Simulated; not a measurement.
# Single-point calculation of W₂Si

- system: W₂Si, multiplicity 3
- method: UKS PBE0-D4/def2-TZVP

The geometry comes from this level: PBE0-D4/def2-TZVP.

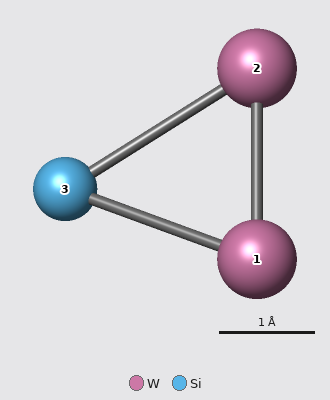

**Figure 1.** The structure (ball-and-stick view, seen at a tilt; atoms are numbered from 1 in the order of the input). Sticks mark near contacts. Bond lengths as drawn: Si–W 2.40 Å and W–W 2.17 Å.

Input
```yaml
crystal:
  periodic: [false, false, false]
  atoms:
    - {symbol: W, position_ang: [-1.186071, -0.164969, -0.504334]}
    - {symbol: W, position_ang: [0.018362, 0.772437, 1.044715]}
    - {symbol: Si, position_ang: [1.167708, -0.607458, -0.540383]}
basis:
  gaussian: {orbitals: def2-TZVP, initial_orbitals: start.molden}
magnetization: {spin_polarized: true, initial_magnetization: 2}
hamiltonian: {xc: pbe0, dispersion: d4}
output: {orbitals: {seedname: orbitals}}
```

Run on 4 threads of Intel Xeon, 31 GiB of memory available, shared host.

Run as:
```bash
dft run in.yaml --threads 4 --pin off --events-out ev --progress --plain --max-ram 3916MiB
```

Output
```
Functional definition: PBE0
  name "PBE0"
  cite "Adamo & Barone, J. Chem. Phys. 110, 6158 (1999) doi:10.1063/1.478522"
  cite "Perdew, Burke & Ernzerhof, Phys. Rev. Lett. 77, 3865 (1996) doi:10.1103/PhysRevLett.77.3865"
  parent pbe
  parameter a = 0.25
  parameter kappa = 0.804
  parameter beta = 0.06672455060314922
  exchange = (1 - a)*pbe_x(kappa = kappa, mu = beta*pi^2/3) + a*exact_x
  correlation = pbe_c(beta = beta)
1068 factors; their error is unknown
mean field evaluation 1: about -11520.8693 eV, gradient 8.8e-2 eV
mean field evaluation 2: about -11520.9204 eV, gradient 2.5e-4 eV
mean field evaluation 4: about -11520.9204 eV, gradient 1.5e-5 eV
mean field evaluation 8: about -11520.9204 eV, gradient 2.7e-5 eV
mean field evaluation 16: about -11520.1853 eV, gradient 7.2e0 eV
mean field evaluation 32: about -11520.4799 eV, gradient 7.0e-4 eV
mean field evaluation 64: about -11520.9027 eV, gradient 3.0e-1 eV
mean field -11520.92041286 eV, -423.3860160122 hartree, gradient 8.9e-6 eV, S^2 2.014722; 8 other end points of the search recorded, 0 dependent functions left out
reference -11520.92043688 eV, -423.3860168949 hartree; 22, 20 occupied and 95, 97 virtual orbitals, 1068 factors
Total energy: -11521.03542871 eV, -423.3902427667 hartree
```

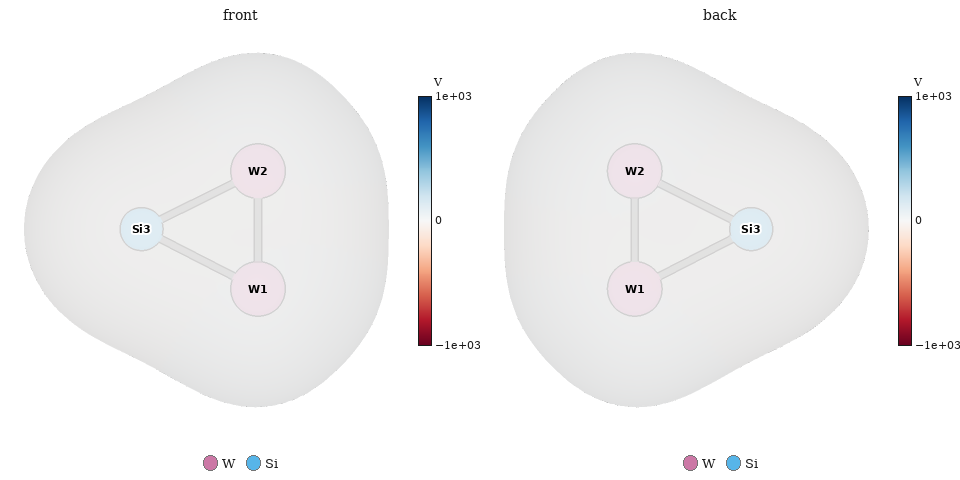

**Figure 2.** The electrostatic potential painted on the density surface at 0.002 e/bohr³, seen face on and from behind; red is negative and blue positive.

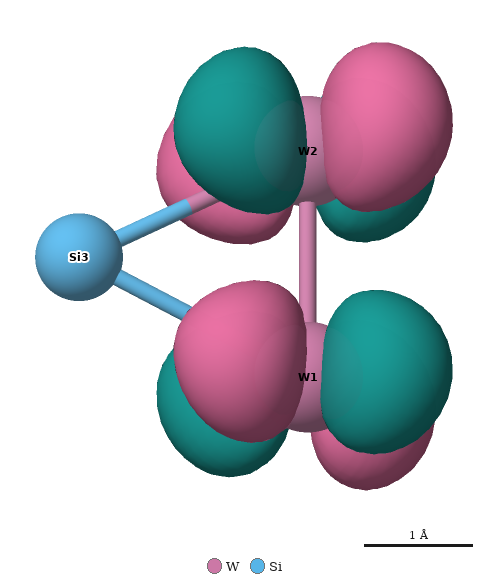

**Figure 3.** One frontier orbital at ±0.15 Å⁻³ᐟ² (teal and pink are the two phases), seen at a tilt. The LUMO (α), at −2.37 eV. Its weight (Hirshfeld) is mainly on W1 (45 %) and W2 (45 %); it changes sign across the molecular plane (π type); π-antibonding (a node) across W1–W2.

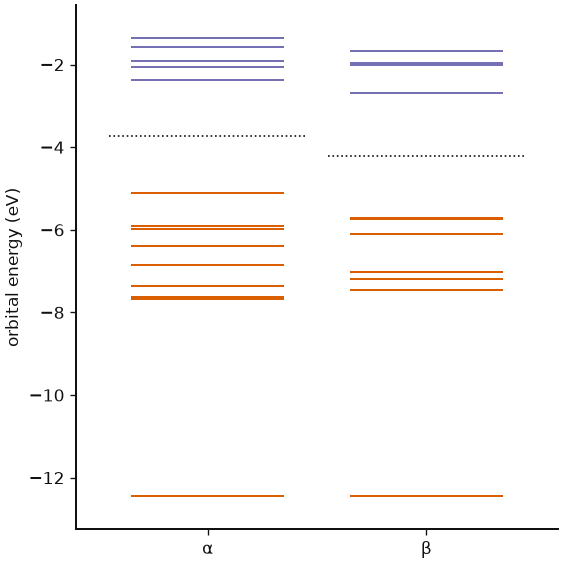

**Figure 4.** Orbital energies near the frontier for α and β spins; the dotted line parts filled from empty levels, and levels within 0.02 eV of each other stand side by side. α: highest filled −5.11 eV, lowest empty −2.37 eV, 2.74 eV apart; β: highest filled −5.72 eV, lowest empty −2.69 eV, 3.03 eV apart.

Key numbers

| quantity | value |
| --- | --- |
| outcome | converged |
| total energy | −11521.0354 eV |
| mean-field energy | −11520.9204 eV |
| dispersion energy | −0.1150 eV |
| ⟨S²⟩ | 2.015 |
| SCF solution under orbital rotations | stable |
| HOMO (either spin) | −5.11 eV |
| LUMO (either spin) | −2.69 eV |
| wall time | 11 s (CPU time 37 s) |
| peak memory | 0.45 GiB |
